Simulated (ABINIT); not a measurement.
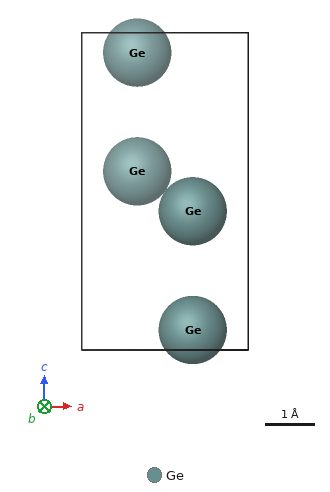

**Figure 1.** The input geometry (spheres-only view of the cell of the calculation, along the b axis). An atom can appear more than once, as a periodic image.

Positron calculation of Ge (part 1 of 2)

System: Ge (P6₃/mmc, 4 atoms in the cell).
Method: Kohn-Sham DFT of a periodic cell, PBEsol, JTH PAW PBE v2.0, no spin polarisation (ABINIT 10.8.3).

The structure derives from a Materials Project entry.

### Log
```
.Version 10.8.3 of ABINIT
 DATASET    1 : space group P6_3/m m c (#194); Bravais hP (primitive hexag.)
================================================================================
 Values of the parameters that define the memory need for DATASET  1.
     intxc =       0    ionmov =       0      iscf =      17    lmnmax =      18
     lnmax =       6     mgfft =      48  mpssoang =       3    mqgrid =    3176
     natom =       4  nloc_mem =       2    nspden =       1   nspinor =       1
    nsppol =       1      nsym =      24    n1xccc =       1    ntypat =       1
    occopt =       3   xclevel =       2
       mpw =        1892          nfft =       43200          nkpt =          14
 PAW method is used; the additional fine FFT grid is defined by:
   mgfftf=        64    nfftf =    102400
================================================================================
================================================================================

 DATASET    2 : space group P6_3/m m c (#194); Bravais hP (primitive hexag.)
================================================================================
 Values of the parameters that define the memory need for DATASET  2.
     intxc =       0    ionmov =       0      iscf =      17    lmnmax =      18
     lnmax =       6     mgfft =      48  mpssoang =       3    mqgrid =    3176
     natom =       4  nloc_mem =       2    nspden =       1   nspinor =       1
    nsppol =       1      nsym =      24    n1xccc =       1    ntypat =       1
    occopt =       2   xclevel =       2
       mpw =         942          nfft =       43200          nkpt =           1
 PAW method is used; the additional fine FFT grid is defined by:
   mgfftf=        64    nfftf =    102400
================================================================================
================================================================================

--------------------------------------------------------------------------------
------------- Echo of variables that govern the present computation ------------
--------------------------------------------------------------------------------
 -outvars: echo values of preprocessed input variables --------
            acell      1.0000000000E+00  1.0000000000E+00  1.0000000000E+00 Bohr
              amu      7.26100000E+01
             ecut      1.60000000E+01 Hartree
           getden1          0
           getden2          1
              ixc     -116133
      ixcpositron1          1
      ixcpositron2          3
           jdtset        1    2
           kptopt1          1
           kptopt2          0
         kptrlatt        6    0    0      0    6    0      0    0    3
          kptrlen1     3.74130508E+01
          kptrlen2     3.00000000E+01
            natom           4
            nband1         34
            nband2          1
           ndtset           2
            ngfft          30      30      48
          ngfftdg          40      40      64
             nkpt1         14
             nkpt2          1
            nline1          4
            nline2         10
           nnsclo1          0
           nnsclo2          2
            nstep          80
             nsym          24
           ntypat           1
           occopt1          3
           occopt2          2
        optforces1          2
        optforces2          0
        optstress1          1
        optstress2          0
        pawecutdg      3.20000000E+01 Hartree
         positron1          0
         positron2          1
           prtden1          1
           prtden2          0
        prtebands           0
           prteig           0
            prtwf           0
            rprim      7.5543424031E+00  0.0000000000E+00  0.0000000000E+00
                      -3.7771712017E+00  6.5422524301E+00  0.0000000000E+00
                       0.0000000000E+00  0.0000000000E+00  1.2471016918E+01
           shiftk1     0.00000000E+00  0.00000000E+00  0.00000000E+00
           shiftk2     5.00000000E-01  5.00000000E-01  5.00000000E-01
          spgroup         194
           toldfe1     0.00000000E+00 Hartree
           toldfe2     1.00000000E-07 Hartree
           tolvrs1     1.00000000E-10
           tolvrs2     0.00000000E+00
           tsmear1     1.83747000E-03 Hartree
           tsmear2     1.00000000E-02 Hartree
            typat      1  1  1  1
           useylm           1
           xangst     -5.2917721069E-11  2.3080072611E+00  6.1842688235E+00
                       1.9987929202E+00  1.1540036305E+00  2.8845798508E+00
                      -5.2917721069E-11  2.3080072611E+00  3.7147980948E+00
                       1.9987929202E+00  1.1540036305E+00  4.1510912200E-01
            xcart     -1.0000000003E-10  4.3615016201E+00  1.1686574365E+01
                       3.7771712015E+00  2.1807508100E+00  5.4510659063E+00
                      -1.0000000003E-10  4.3615016201E+00  7.0199510121E+00
                       3.7771712015E+00  2.1807508100E+00  7.8444255294E-01
             xred      3.3333333333E-01  6.6666666667E-01  9.3709875000E-01
                       6.6666666667E-01  3.3333333333E-01  4.3709875000E-01
                       3.3333333333E-01  6.6666666667E-01  5.6290125000E-01
                       6.6666666667E-01  3.3333333333E-01  6.2901250000E-02
            znucl       32.00000

================================================================================

 chkinp: Checking input parameters for consistency, jdtset=   1.

 chkinp: Checking input parameters for consistency, jdtset=   2.

================================================================================
== DATASET  1 ==================================================================

--- !DatasetInfo
iteration_state: {dtset: 1, }
dimensions: {natom: 4, nkpt: 14, mband: 34, nsppol: 1, nspinor: 1, nspden: 1, mpw: 1892, }
cutoff_energies: {ecut:  16.0, pawecutdg:  32.0, }
electrons: {nelect:   5.60000000E+01, charge:   0.00000000E+00, occopt:   3.00000000E+00, tsmear:   1.83747000E-03, }
meta: {optdriver: 0, ionmov: 0, optcell: 0, iscf: 17, paral_kgb: 0, }
...

 Real(R)+Recip(G) space primitive vectors, cartesian coordinates (Bohr,Bohr^-1):
 R(1)=  7.5543424  0.0000000  0.0000000  G(1)=  0.1323742  0.0764263  0.0000000
 R(2)= -3.7771712  6.5422524  0.0000000  G(2)=  0.0000000  0.1528526  0.0000000
 R(3)=  0.0000000  0.0000000 12.4710169  G(3)=  0.0000000  0.0000000  0.0801859
 Unit cell volume ucvol=  6.1634777E+02 bohr^3
 Angles (23,13,12)=  9.00000000E+01  9.00000000E+01  1.20000000E+02 degrees

 Coarse grid specifications (used for wave-functions):

 getcut: wavevector=  0.0000  0.0000  0.0000  ngfft=  30  30  48
         ecut(hartree)=     16.000   => boxcut(ratio)=   2.13754

 Fine grid specifications (used for densities):

 getcut: wavevector=  0.0000  0.0000  0.0000  ngfft=  40  40  64
         ecut(hartree)=     32.000   => boxcut(ratio)=   2.01529

--- Pseudopotential description ------------------------------------------------
- pspini: atom type   1  psp file is ./Ge.GGA_PBE-JTH.xml
 Pseudopotential format is: paw10
 basis_size (lnmax)=  6 (lmn_size= 18), orbitals=   0   0   1   1   2   2
 Spheres core radius: rc_sph= 2.30476891
 Shapefunction is SIN type: shapef(r)=[sin(pi*r/rshp)/(pi*r/rshp)]**2
 Radius for shape functions =  1.99988291
 Compensation charge density is not taken into account in XC energy/potential

   4.53893937E+03                                ecore*ucvol(ha*bohr**3)
--------------------------------------------------------------------------------

================================================================================

--- !BeginCycle
iteration_state: {dtset: 1, }
solver: {iscf: 17, nstep: 80, nline: 4, wfoptalg: 10, }
tolerances: {tolvrs: 1.00E-10, }
...

     iter   Etot(hartree)      deltaE(h)  residm     nres2
 ETOT  1  -379.60629731955    -3.796E+02 3.715E+00 2.875E+00
 ETOT  2  -382.23445933491    -2.628E+00 1.618E-01 1.593E+00
 ETOT  3  -382.22524734162     9.212E-03 9.530E-02 4.720E-01
 ETOT  4  -382.22050038064     4.747E-03 5.268E-02 2.475E-02
 ETOT  5  -382.22047563411     2.475E-05 1.307E-02 4.309E-03
 ETOT  6  -382.22052047221    -4.484E-05 1.068E-02 3.151E-04
 ETOT  7  -382.22052249433    -2.022E-06 9.064E-03 3.056E-05
 ETOT  8  -382.22052325042    -7.561E-07 3.078E-03 1.009E-05
 ETOT  9  -382.22052320383     4.659E-08 2.359E-03 6.574E-07
 ETOT 10  -382.22052320181     2.018E-09 7.859E-04 8.554E-09
 ETOT 11  -382.22052320174     6.872E-11 4.880E-04 4.052E-09
 ETOT 12  -382.22052320163     1.181E-10 3.234E-04 5.939E-11

 At SCF step   12       nres2   =  5.94E-11 < tolvrs=  1.00E-10 =>converged.

 Cartesian components of stress tensor (hartree/bohr^3)
  sigma(1 1)= -7.55523764E-06  sigma(3 2)=  0.00000000E+00
  sigma(2 2)= -7.55523811E-06  sigma(3 1)=  0.00000000E+00
  sigma(3 3)=  1.11351280E-05  sigma(2 1)=  2.73777116E-13

--- !ResultsGS
iteration_state: {dtset: 1, }
comment   : Summary of ground state results
lattice_vectors:
- [  7.5543424,   0.0000000,   0.0000000, ]
- [ -3.7771712,   6.5422524,   0.0000000, ]
- [  0.0000000,   0.0000000,  12.4710169, ]
lattice_lengths: [   7.55434,    7.55434,   12.47102, ]
lattice_angles: [ 90.000,  90.000, 120.000, ] # degrees, (23, 13, 12)
lattice_volume:   6.1634777E+02
convergence: {deltae:  1.181E-10, res2:  5.939E-11, residm:  3.234E-04, diffor: null, }
etotal    :  -3.82220523E+02
entropy   :   0.00000000E+00
fermie    :   2.49924800E-01
cartesian_stress_tensor: # hartree/bohr^3
- [ -7.55523764E-06,   2.73777116E-13,   0.00000000E+00, ]
- [  2.73777116E-13,  -7.55523811E-06,   0.00000000E+00, ]
- [  0.00000000E+00,   0.00000000E+00,   1.11351280E-05, ]
pressure_GPa:   3.8986E-02
xred      :
- [  3.3333E-01,   6.6667E-01,   9.3710E-01, Ge]
- [  6.6667E-01,   3.3333E-01,   4.3710E-01, Ge]
- [  3.3333E-01,   6.6667E-01,   5.6290E-01, Ge]
- [  6.6667E-01,   3.3333E-01,   6.2901E-02, Ge]
cartesian_forces: # hartree/bohr
- [ -1.24752861E-27,  -1.13183868E-27,  -3.88661032E-04, ]
- [  1.06931024E-28,   4.73314358E-28,  -3.88661032E-04, ]
- [  1.60396536E-27,   5.14472128E-28,   3.88661032E-04, ]
- [ -4.63367770E-28,   1.44052196E-28,   3.88661032E-04, ]
force_length_stats: {min:   3.88661032E-04, max:   3.88661032E-04, mean:   3.88661032E-04, }
...

 Integrated electronic density in atomic spheres:
 ------------------------------------------------
 Atom  Sphere_radius  Integrated_density
    1        2.30477         12.37155446
    2        2.30477         12.37155446
    3        2.30477         12.37155446
    4        2.30477         12.37155446

================================================================================

 ----iterations are completed or convergence reached----

 Mean square residual over all n,k,spin=   21.139E-07; max=  32.337E-05
 reduced coordinates (array xred) for    4 atoms
       0.333333333333      0.666666666667      0.937098750000
       0.666666666667      0.333333333333      0.437098750000
       0.333333333333      0.666666666667      0.562901250000
       0.666666666667      0.333333333333      0.062901250000
 rms dE/dt=  2.7984E-03; max dE/dt=  4.8470E-03; dE/dt below (all hartree)
    1       0.000000000000      0.000000000000      0.004846998301
    2      -0.000000000000     -0.000000000000      0.004846998301
    3      -0.000000000000      0.000000000000     -0.004846998301
    4       0.000000000000     -0.000000000000     -0.004846998301

 cartesian coordinates (angstrom) at end:
    1     -0.00000000005292     2.30800726109002     6.18426882352993
    2      1.99879292015690     1.15400363054501     2.88457985076696
    3     -0.00000000005292     2.30800726109002     3.71479809475899
    4      1.99879292015690     1.15400363054501     0.41510912199601

 cartesian forces (hartree/bohr) at end:
    1     -0.00000000000000    -0.00000000000000    -0.00038866103163
    2      0.00000000000000     0.00000000000000    -0.00038866103163
    3      0.00000000000000     0.00000000000000     0.00038866103163
    4     -0.00000000000000     0.00000000000000     0.00038866103163
 frms,max,avg= 2.2439355E-04 3.8866103E-04   0.000E+00  0.000E+00  0.000E+00 h/b
```

Command: `abinit run.abi > log 2>&1`.
